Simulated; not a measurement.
## The vacancy V_O in SiO2 (P3_221) at charge 0

Aim: the structure, spin and electronic states of V_O in SiO2 (P3_221) with charge 0. The model is a cell of 72 host atoms with 1 O taken out.

Method: plane-wave PAW DFT, PBEsol; relaxation and single points of a defect supercell.

## (1) The structure

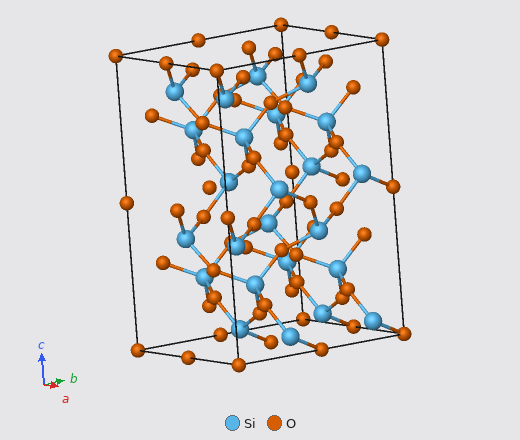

The starting structure, seen slightly off an axis (silicon blue, oxygen orange). Bonds to atoms that aren't drawn are left out. Some periodic images of atoms are drawn too.

The cell holds 71 atoms: 24 Si and 47 O. Cell: a = 9.896 Å, b = 9.896 Å, c = 10.882 Å, α = 90.0°, β = 90.0°, γ = 120.0°. It derives from SiO2 (space group P3_221). Nearest the centre at fractional (0.294, 0.427, 0.441): Si10 at 1.62 Å, Si20 at 1.62 Å, O16 at 2.63 Å, O6 at 2.64 Å, O24 at 2.64 Å, O26 at 2.65 Å, O14 at 2.67 Å, O4 at 2.67 Å.

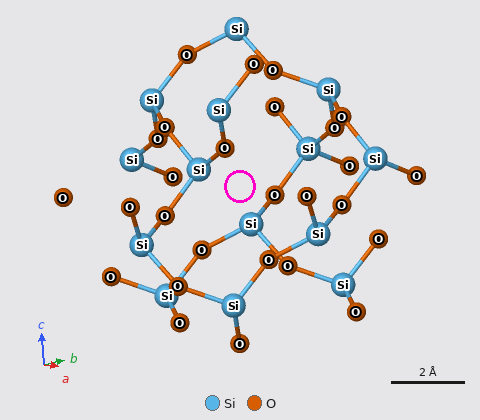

The atoms within 5 Å of the centre. A ring marks the centre wherever it is empty. Bonds to atoms that aren't drawn are left out.

Coordinates:

```xyz
71
Lattice="9.8960 0.0000 0.0000 -4.9480 8.5702 0.0000 0.0000 0.0000 10.8825" Properties=species:S:1:pos:R:3 pbc="T T T"
Si   -1.1637    2.0156    1.8137
Si    1.3103    2.2695    0.0000
Si    2.3274    0.0000    3.6275
O    -1.0931    3.1412    2.9807
O     0.3002    1.7678    1.1670
O     1.3809    1.1438    4.2742
O     2.7742    2.5173    0.6467
O     3.2670    0.6239    2.4605
Si   -1.1637    2.0156    7.2550
Si    1.3103    2.2695    5.4412
Si    2.3274    0.0000    9.0687
O    -1.0931    3.1412    8.4220
O     0.7930    3.6611   10.2357
O     0.3002    1.7678    6.6082
O     1.3809    1.1438    9.7155
O     2.7742    2.5173    6.0880
O     3.2670    0.6239    7.9017
Si   -3.6377    6.3007    1.8137
Si   -1.1637    6.5546    0.0000
Si   -0.1466    4.2851    3.6275
O    -3.5671    7.4263    2.9807
O    -1.6810    7.9462    4.7945
O    -2.1738    6.0529    1.1670
O    -1.0931    5.4289    4.2742
O     0.3002    6.8024    0.6467
O     0.7930    4.9090    2.4605
Si   -3.6377    6.3007    7.2550
Si   -1.1637    6.5546    5.4412
Si   -0.1466    4.2851    9.0687
O    -3.5671    7.4263    8.4220
O    -1.6810    7.9462   10.2357
O    -2.1738    6.0529    6.6082
O    -1.0931    5.4289    9.7155
O     0.3002    6.8024    6.0880
O     0.7930    4.9090    7.9017
Si    3.7843    2.0156    1.8137
Si    6.2583    2.2695    0.0000
Si    7.2754    0.0000    3.6275
O     3.8549    3.1412    2.9807
O     5.7410    3.6611    4.7945
O     5.2481    1.7678    1.1670
O     6.3288    1.1438    4.2742
O     7.7221    2.5173    0.6467
O     8.2149    0.6239    2.4605
Si    3.7843    2.0156    7.2550
Si    6.2583    2.2695    5.4412
Si    7.2754    0.0000    9.0687
O     3.8549    3.1412    8.4220
O     5.7410    3.6611   10.2357
O     5.2481    1.7678    6.6082
O     6.3288    1.1438    9.7155
O     7.7221    2.5173    6.0880
O     8.2149    0.6239    7.9017
Si    1.3103    6.3007    1.8137
Si    3.7843    6.5546    0.0000
Si    4.8014    4.2851    3.6275
O     1.3809    7.4263    2.9807
O     3.2670    7.9462    4.7945
O     2.7742    6.0529    1.1670
O     3.8549    5.4289    4.2742
O     5.2481    6.8024    0.6467
O     5.7410    4.9090    2.4605
Si    1.3103    6.3007    7.2550
Si    3.7843    6.5546    5.4412
Si    4.8014    4.2851    9.0687
O     1.3809    7.4263    8.4220
O     3.2670    7.9462   10.2357
O     2.7742    6.0529    6.6082
O     3.8549    5.4289    9.7155
O     5.2481    6.8024    6.0880
O     5.7410    4.9090    7.9017
```

Known beforehand: the electronic dielectric constant, (2.49, 2.49, 2.52), and the static one, (4.62, 4.62, 4.85), from a response run on this crystal (DFPT, PBEsol) at that run's own cell.

The cell's shortest repeat is 9.9 Å.

## (2) Relaxation, PBEsol

Each atom starts 0.05 Å or so off its site in a random direction. Forces are taken at one point at (¼, ¼, ¼).

The input, q0.relax/input.yaml:

```yaml
crystal:
  lattice:
    - [4.94798667, 0.0, 0.0]
    - [-2.47399333, 4.28508215, 0.0]
    - [0.0, 0.0, 5.44123921]
  atoms:
    - { symbol: Si, position: [0.0, 0.47037431, 0.33333333] }
    - { symbol: Si, position: [0.52962569, 0.52962569, 0.0] }
    - { symbol: Si, position: [0.47037431, 0.0, 0.66666667] }
    - { symbol: O, position: [0.1456078, 0.73306497, 0.54780649] }
    - { symbol: O, position: [0.58745717, 0.8543922, 0.88113982] }
    - { symbol: O, position: [0.26693503, 0.41254283, 0.21447315] }
    - { symbol: O, position: [0.41254283, 0.26693503, 0.78552685] }
    - { symbol: O, position: [0.8543922, 0.58745717, 0.11886018] }
    - { symbol: O, position: [0.73306497, 0.1456078, 0.45219351] }
  supercell: [2, 2, 2]
  defects: [{ vacancy: 4 }]
basis:
  ecutwfc: 420
  xc_grid: 2
hamiltonian:
  xc: pbesol
kpoints:
  mp_grid: { grid: [1, 1, 1], shift: [0.25, 0.25, 0.25] }
scf:
  occupations: { method: fixed }
  max_iter: 80
output:
  forces: true
  charged_corrections: { epsilon: [2.49, 2.49, 2.52], static_epsilon: [4.62, 4.62, 4.85] }
relax:
  f_tol: 0.02
  max_steps: 80
  random_displacement: { amplitude: 0.05, seed: 6569 }
checkpoint:
  write: "../q0.relax.run"
  compress: false
  write_wavefunctions: true
  write_every: 100000
```

Launch:

```
> dft run input.yaml --threads 8 --pin off --max-ram 22609MiB --backend cpu --events-out ev --progress --plain --runs-dir out
```

Numbers of over 12 decimals in the logs are rounded to 6 here.

The log of the run:

```text
[... repeated set-up lines and file paths are left out, and long positions are rounded to six places ...]
Engine: dft, aarch64-unknown-linux-gnu
Pseudopotentials: kind: paw
Pseudopotential: Si, paw, valence charge 4, recommended cutoff 420 eV (normal), Si.paw
Pseudopotential: O, paw, valence charge 6, recommended cutoff 420 eV (normal), O.paw
Functional definition: PBEsol
  exchange = pbesol_x
  correlation = pbesol_c
Crystal: 71 atoms, lattice volume = 922.944 Å³
Basis set: ecut = 420 eV, 18049 PW (Γ), exchange–correlation on 144×144×150 points (8 copies of the dense FFT grid, shifted against one another)
Bands: 260, of which v1, the nominal top of the filled ones, is band 189 counted from 1 (188 counted from 0)
Symmetry: 1 space group operations
k-points: 1
Non-local potential: Si, projectors of the file, l = 0: 2, l = 1: 2, l = 2: 2
Non-local potential: O, projectors of the file, l = 0: 2, l = 1: 2, l = 2: 1
PAW form: soft (Blöchl's): semilocal exchange-correlation on the pseudo side does not see the compensation charge
PAW frozen core: Si, regenerated for the run's functional, and the local potential with it (the file was generated under x = pbe(κ = 0.804, μ = 0.219515), c = pbe(β = 0.066725))
PAW frozen core: O, regenerated for the run's functional, and the local potential with it (the file was generated under x = pbe(κ = 0.804, μ = 0.219515), c = pbe(β = 0.066725))
PAW one-centre angular grid: Si, 110 points (default); XC on 64 Gauss nodes
PAW one-centre angular grid: O, 110 points (default); XC on 64 Gauss nodes
Initial density: superposition of atomic densities (neutral atoms: chi_scale 0, normalization atom), corrected by the library's trained network
Initial wavefunctions: pseudopotential atomic-orbital guess
Functional: x = pbesol(κ = 0.804, μ = 0.123457), c = pbesol(β = 0.046)
SCF iter   1: F=—  HF=-41351.933179 eV  |F-HF|=—  |Δ(HF+E_count)|=         —  Δρ=1.20e-2  dr2=1.04e0  ethr=1.77e-3  ⟨swp⟩=5.0  Hψ=949  notcnv=0  defer=69
preconditioner: auto → Resta (q_TF=auto, 2.351 Å⁻¹)  ε∞=3.1  [insulator: Δε(μ)=3.676 eV  Ē_g=16.458 eV  n_scr=212 (ndim 8)  ℏωp=23.8 eV  f_vac=0.115  ε∞_Penn≈3.1]
SCF iter   2: F=—  HF=-41351.639331 eV  |F-HF|=—  |Δ(HF+E_count)|=   2.94e-1  Δρ=1.78e-3  dr2=1.51e-2  ethr=2.75e-4  ⟨swp⟩=2.0  Hψ=412  notcnv=0  defer=69
SCF iter   3: F=—  HF=-41351.642335 eV  |F-HF|=—  |Δ(HF+E_count)|=   3.00e-3  Δρ=8.38e-4  dr2=5.61e-3  ethr=4.00e-6  ⟨swp⟩=3.0  Hψ=312  notcnv=0  defer=69
SCF iter   4: F=—  HF=-41351.643637 eV  |F-HF|=—  |Δ(HF+E_count)|=   1.30e-3  Δρ=3.25e-4  dr2=8.97e-4  ethr=1.49e-6  ⟨swp⟩=2.0  Hψ=294  notcnv=0  defer=69
SCF iter   5: F=—  HF=-41351.643799 eV  |F-HF|=—  |Δ(HF+E_count)|=   1.62e-4  Δρ=7.58e-5  dr2=6.56e-5  ethr=2.37e-7  ⟨swp⟩=2.0  Hψ=341  notcnv=0  defer=69
SCF iter   6: F=-41351.643890 eV  HF=-41351.643883 eV  |F-HF|=7.24e-6  |Δ(HF+E_count)|=   8.45e-5  Δρ=2.06e-5  dr2=4.62e-6  ethr=2.65e-9  ⟨swp⟩=5.0  Hψ=787  notcnv=0
SCF 1 converged in 6 iterations: F = -41351.643890 eV  dr2 = 4.62e-6
  greatest PAW one-centre occupation: 0.866 electrons in one spin orbital (limit 2), on the O atom at site 23 (counted from 0), in its partial waves of l = 0
relax step   1: F+E_penalty+E_count = -41351.64389037 eV  Δ(F+E_penalty+E_count) = +0.000e0 eV  max|allowed force component| = 3.783e0 eV/Å  Δτ_max = 0.0000 Å  (6 SCF iters, dr2 threshold 1.00e-5 eV, accepted)
[... the SCF cycles and remarks between the steps are left out from here to the last step ...]
relax step   2: F+E_penalty+E_count = -41353.62734704 eV  Δ(F+E_penalty+E_count) = -1.983e0 eV  max|allowed force component| = 2.235e0 eV/Å  Δτ_max = 0.1943 Å  (6 SCF iters, dr2 threshold 1.00e-4 eV, accepted)
relax step   3: F+E_penalty+E_count = -41354.92754462 eV  Δ(F+E_penalty+E_count) = -1.300e0 eV  max|allowed force component| = 1.252e0 eV/Å  Δτ_max = 0.2000 Å  (6 SCF iters, dr2 threshold 1.00e-4 eV, accepted)
relax step   4: F+E_penalty+E_count = -41355.09492824 eV  Δ(F+E_penalty+E_count) = -1.674e-1 eV  max|allowed force component| = 5.690e-1 eV/Å  Δτ_max = 0.1416 Å  (6 SCF iters, dr2 threshold 1.00e-4 eV, accepted)
relax step   5: F+E_penalty+E_count = -41355.11747940 eV  Δ(F+E_penalty+E_count) = -2.255e-2 eV  max|allowed force component| = 1.087e-1 eV/Å  Δτ_max = 0.0275 Å  (5 SCF iters, dr2 threshold 6.69e-5 eV, accepted)
relax step   6: F+E_penalty+E_count = -41355.12570237 eV  Δ(F+E_penalty+E_count) = -8.223e-3 eV  max|allowed force component| = 1.219e-1 eV/Å  Δτ_max = 0.0843 Å  (7 SCF iters, dr2 threshold 7.39e-7 eV, accepted)
relax step   7: F+E_penalty+E_count = -41355.13091431 eV  Δ(F+E_penalty+E_count) = -5.212e-3 eV  max|allowed force component| = 2.369e-2 eV/Å  Δτ_max = 0.0261 Å  (6 SCF iters, dr2 threshold 9.28e-7 eV, accepted)
SCF iter   1: F=—  HF=-41355.132826 eV  |F-HF|=—  |Δ(HF+E_count)|=         —  Δρ=4.58e-4  dr2=1.20e-3  ethr=3.43e-6  ⟨swp⟩=5.0  Hψ=518  notcnv=0  defer=69
SCF iter   2: F=—  HF=-41355.132537 eV  |F-HF|=—  |Δ(HF+E_count)|=   2.89e-4  Δρ=2.48e-4  dr2=3.53e-4  ethr=3.17e-7  ⟨swp⟩=1.0  Hψ=268  notcnv=0  defer=69
SCF iter   3: F=—  HF=-41355.132449 eV  |F-HF|=—  |Δ(HF+E_count)|=   8.82e-5  Δρ=5.33e-5  dr2=1.69e-5  ethr=9.34e-8  ⟨swp⟩=2.0  Hψ=337  notcnv=0  defer=67
SCF iter   4: F=—  HF=-41355.131218 eV  |F-HF|=—  |Δ(HF+E_count)|=   1.23e-3  Δρ=1.72e-5  dr2=1.55e-6  ethr=4.48e-9  ⟨swp⟩=2.0  Hψ=378  notcnv=0  defer=67
SCF iter   5: F=—  HF=-41355.131218 eV  |F-HF|=—  |Δ(HF+E_count)|=   5.64e-7  Δρ=4.69e-6  dr2=1.86e-7  ethr=4.11e-10  ⟨swp⟩=2.0  Hψ=337  notcnv=0  defer=67
SCF iter   6: F=-41355.131218 eV  HF=-41355.131218 eV  |F-HF|=3.46e-9  |Δ(HF+E_count)|=   2.04e-8  Δρ=1.99e-6  dr2=3.16e-8  ethr=2.65e-11  ⟨swp⟩=4.0  Hψ=784  notcnv=0
SCF 8 converged in 6 iterations: F = -41355.131218 eV  dr2 = 3.16e-8
relax step   8: F+E_penalty+E_count = -41355.13121821 eV  Δ(F+E_penalty+E_count) = -3.039e-4 eV  max|allowed force component| = 3.788e-3 eV/Å  Δτ_max = 0.0069 Å  (6 SCF iters, accepted)
NSCF: frozen V_eff on 1 k-points
the band table was solved once a step of the walk had ended and its energy, with any forces and stress, was formed, with the checks that follow a solve (1414 applications of the Hamiltonian). They found nothing against the state; [...]
SCF converged after 6 iterations
Free energy (F): -41355.131218 eV
Harris-Foulkes:  -41355.131218 eV  (|F-HF|=3.46e-9)
Internal energy: -41355.131218 eV  (E = F + TS)
E sigma→0 (E₀):  -41355.131218 eV
Fermi energy:    2.661367 eV
--- Per-component energies (eV) ---
  E_band       = -1712.414335
  E_kinetic    = 9434.726196
  E_local      = -23496.067106  (includes V_loc(G=0)·N_el)
  E_nonlocal   = 2854.201283
  E_hartree    = 8421.418070
  E_xc         = -4760.607181
  E_vxc        = -5549.801430  (∫ρ·V_xc dr)
  E_paw        = -19187.021554  (= ΣΔE_a)
  E_vpaw       = -1798.437451  (= ΣTr[D̂ρ^β])
  E_aug_tail   = 0.121808  (compensation charges beyond the density's cutoff)
  E_ewald      = -14624.318720
  E_core_change = 2.415987  (= ΣΔE_core)
  E_smearing   = -0.000000  (= −TS)
  E_closure    = -0.000000  (closes the sum)
  Σ components = -41355.131218   (vs F -41355.131218, Δ=0.00e0)
--- Forces (eV/Å), atoms counted from 1 ---
  atom   1  Si    -0.00022745    -0.00056727     0.00188344
  atom   2  Si    -0.00066214     0.00154344    -0.00121224
  [... 1 atom left out ...]
  atom   4  O     -0.00378766    -0.00093819    -0.00217253
  [... 1 atom left out ...]
  atom   6  O     -0.00019817    -0.00185639     0.00121508
  [... 3 atoms left out ...]
  atom  10  Si    -0.00024598     0.00263876    -0.00319931
  [... 3 atoms left out ...]
  atom  14  O      0.00001499    -0.00023528     0.00169396
  [... 1 atom left out ...]
  atom  16  O     -0.00191977     0.00151306    -0.00130013
  [... 3 atoms left out ...]
  atom  20  Si     0.00176180    -0.00114237     0.00287246
  [... 3 atoms left out ...]
  atom  24  O      0.00134593    -0.00167004     0.00019275
  [... 1 atom left out ...]
  atom  26  O      0.00178235     0.00235823    -0.00229910
  [... 8 atoms left out ...]
  atom  35  O      0.00092970     0.00013598     0.00004915
  [... 16 atoms left out ...]
  atom  52  O     -0.00037697     0.00022831     0.00105094
  [... 19 atoms left out ...]
  max |Σ_I F_I| component: 9.02e-6 eV/Å
--- Band table (eV) ---
  k-point 0: bands = ["-16.8704", "-16.7235", "-16.7061", "-16.6600", [... 252 left out ...] "13.8645", "13.8732", "13.9015", "13.9332"]
--- Relaxed structure (8 steps of the walk, 8 accepted, 0 SCFs on fresh bases) ---
  F+E_penalty+E_count = -41355.13121821 eV   max|allowed force component| = 3.788e-3 eV/Å
  atoms:
    - { symbol: Si, position: [-0.000729, 0.235286, 0.168313] }
    - { symbol: Si, position: [0.261483, 0.259443, -0.000424] }
    [... 1 atom left out ...]
    - { symbol: O, position: [0.078887, 0.357243, 0.281235] }
    [... 1 atom left out ...]
    - { symbol: O, position: [0.218436, 0.128186, 0.394942] }
    [... 3 atoms left out ...]
    - { symbol: Si, position: [0.263779, 0.279001, 0.482296] }
    [... 3 atoms left out ...]
    - { symbol: O, position: [0.126431, 0.220529, 0.586188] }
    [... 1 atom left out ...]
    - { symbol: O, position: [0.422050, 0.318896, 0.559258] }
    [... 3 atoms left out ...]
    - { symbol: Si, position: [0.246381, 0.468296, 0.349468] }
    [... 3 atoms left out ...]
    - { symbol: O, position: [0.223398, 0.598449, 0.423185] }
    [... 1 atom left out ...]
    - { symbol: O, position: [0.377431, 0.558567, 0.241542] }
    [... 8 atoms left out ...]
    - { symbol: O, position: [0.371768, 0.577526, 0.726728] }
    [... 16 atoms left out ...]
    - { symbol: O, position: [0.908853, 0.294306, 0.568047] }
    [... 19 atoms left out ...]
```

Elapsed: 45 s, on 8 threads of Arm Neoverse V2, shared host; peak memory 1.6 GiB.

Relaxation path:

```csv
step,energy less that of the first step (eV),largest force component (eV/Å)
1,0.0000,3.7825
2,-1.9835,2.2346
3,-3.2837,1.2516
4,-3.4510,0.5690
5,-3.4736,0.1087
6,-3.4818,0.1219
7,-3.4870,0.0237
8,-3.4873,0.0038
```

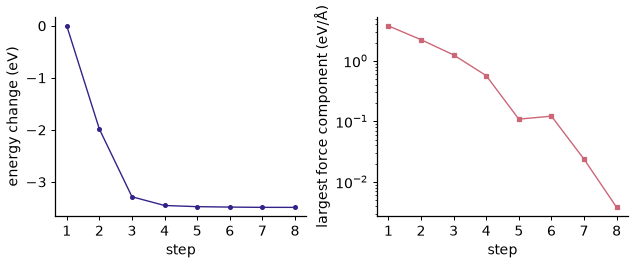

Energy and largest force along the relaxation.

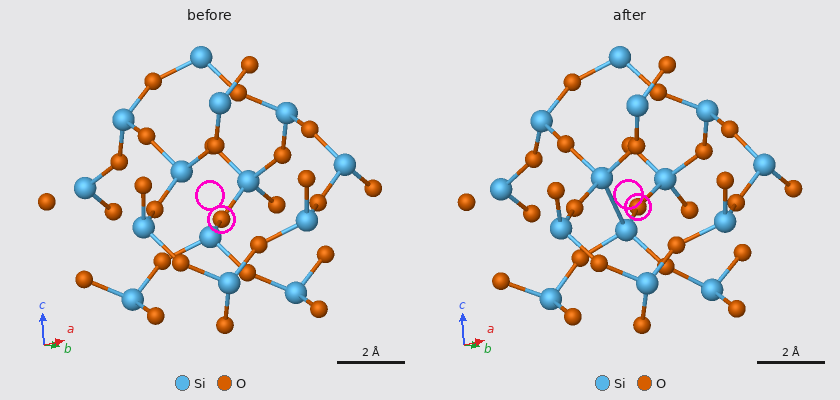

Before and after: the atoms that start within 5 Å of the centre. O24, which moves most, is ringed if it is among them. A ring with no atom in it marks the empty centre. Bonds to atoms that aren't drawn are left out.

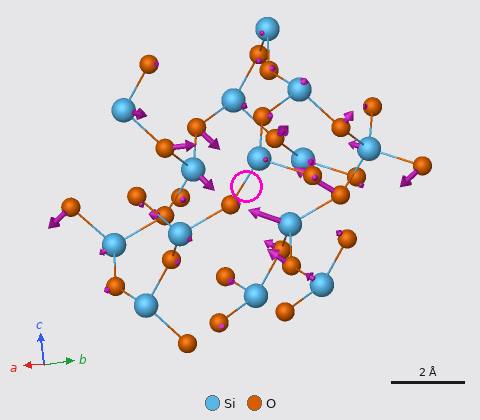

Displacements in the relaxation from the typed sites near the centre, exaggerated, the mean shift taken out; the longest in the cell stands for 0.56 Å. A ring marks the centre wherever it is empty. Bonds to atoms that aren't drawn are left out.

The atoms that moved most (Å, from the sites as typed, ahead of the random displacement, the mean shift of all atoms taken out):

```csv
atom,dx,dy,dz,length
O24,0.342,-0.292,0.333,0.560
Si20,0.267,-0.263,0.178,0.415
O22,0.055,-0.248,-0.169,0.305
O14,-0.141,0.131,-0.227,0.297
O16,-0.176,0.224,0.000,0.285
O26,0.178,-0.114,0.170,0.271
O50,-0.217,0.021,-0.136,0.257
Si10,-0.081,0.130,-0.190,0.244
```

The largest force component ends at 0.0038 eV/Å, within the tolerance of 0.02 eV/Å. The energy fell by 3.49 eV, counted from the randomly displaced start.

The atoms nearest to the centre after the run:

```csv
atom,distance (Å)
Si20,1.248
Si10,1.418
O24,2.138
O16,2.406
O26,2.448
O14,2.459
O4,2.556
O6,2.712
```

Among the atoms that came to bonding distance: Si10–Si20 2.44 Å (from 3.08).

(Part 1 of 2 ends here.)

[Logs are printed without paths, hosts, clocks, repeated set-up lines and the standing remarks that a program may print on its own settings, such as how far it seeks lower states.]

[Hosts, paths, dates, database ids (printed as entryN), source tags and the programs' standing remarks are cut or masked in the printed files.]

[A defect's name tells the site on which it was built; relaxed atoms can leave that site.]

[For some hosts the program warned that the k-mesh of the response run may be too coarse for force constants and the static dielectric constant; such warnings are not shown here.]
